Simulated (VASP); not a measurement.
## H2CO: pressure against volume, fitted and tested on a withheld row

System: H2CO, 12 H, 6 C and 6 O in the cell, space group R3c. From the study “H2CO with PBEsol: from relaxation to properties”.

Method: PBEsol; plane waves and PAW (H, C, O) (VASP 6.6.1). Settings shared by all rows: PAW datasets (H, C, O), PAW release PBE 64, 4×4×4 k-mesh, ENCUT 520 eV, ISMEAR 0, SIGMA 0.05 eV. Semilocal functionals usually underestimate gaps. The bonds form molecules, and without a dispersion term the spacing between them, and what depends on it, is unreliable. No search among competing phases was made, and a listed structure need not be the one stable at ambient conditions. All values are for a static lattice at zero temperature.

Each row is one run; the cell is scaled evenly and the fractional positions agree within 0.0002.

The table, with one value held back:

| volume (Å³/atom) | pressure (GPa) |
| --- | --- |
| 7.9871 | 8.69 |
| 8.157 | ? |
| 8.327 | 2.62 |
| 8.4969 | 0.00 |
| 8.6668 | -2.38 |
| 8.8368 | -4.55 |
| 9.0067 | -6.54 |

**Question.** What pressure should the row at volume = 8.157 Å³/atom hold? Fit a suitable law to the other rows.

**Law.** The bulk modulus is B = −dP/d ln V, and it changes with volume, so the pressure is fitted as a parabola in u = ln(V/8.4969). In symbols, P = c0 + c1 u + c2 u², with pressure in GPa.

**Fit.** Least squares on 6 rows gives c0 = 0.0035771, c1 = -125.736 and c2 = 234.957.

| volume (Å³/atom) | u | computed | fit | computed − fit |
| --- | --- | --- | --- | --- |
| 7.9871 | -0.061874 | 8.69 | 8.683 | 0.007 |
| 8.327 | -0.020198 | 2.62 | 2.639 | -0.019 |
| 8.4969 | 0 | 0.00 | 0.004 | -0.004 |
| 8.6668 | 0.019798 | -2.38 | -2.394 | 0.014 |
| 8.8368 | 0.039223 | -4.55 | -4.567 | 0.017 |
| 9.0067 | 0.058267 | -6.54 | -6.525 | -0.015 |

At V = 8.4969, where u = 0, the slope gives B = −dP/d ln V = 126 GPa. The fit crosses zero pressure at u = 2.9e-5, V = 8.497 Å³/atom.

Shape and fractional positions are held, so this modulus can lie above that of a cell free to relax.

**Prediction.** At volume = 8.157 Å³/atom, u = -0.040825, so the law predicts 5.528 GPa. The computed value is 5.51 GPa, 0.018 below the prediction (0.3 % of it). The row lies between fitted rows, so this is an interpolation. The miss is 1.3 times the rms residual of the fit, 0.014.

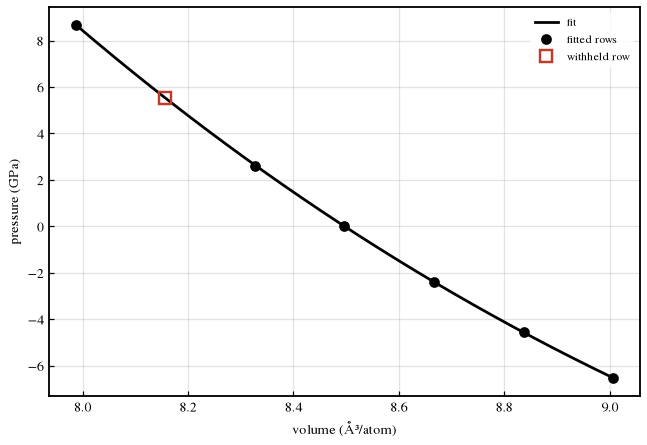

The rows, the fitted law and the withheld row.

Wall times in the study that this comes from, which may hold more runs than are used here (VASP, SCF, PBEsol, H2CO, 24 atoms, k-mesh 4×4×4, cutoff 520 eV): 7 runs, 43 to 48 s each, on 8 MPI ranks of Intel Xeon Platinum 8259CL at 2.50GHz (Skylake/Cascade Lake), shared host.

[Hosts, paths, dates, database ids (printed as entryN), source tags and the programs' standing remarks are cut or masked in the printed files.]

[A measured line is paired with the nearest computed mode of its activity, which favours agreement.]

[In band tables of VASP the shares of atoms and orbitals are scaled to a sum of 1 inside the atoms' spheres.]
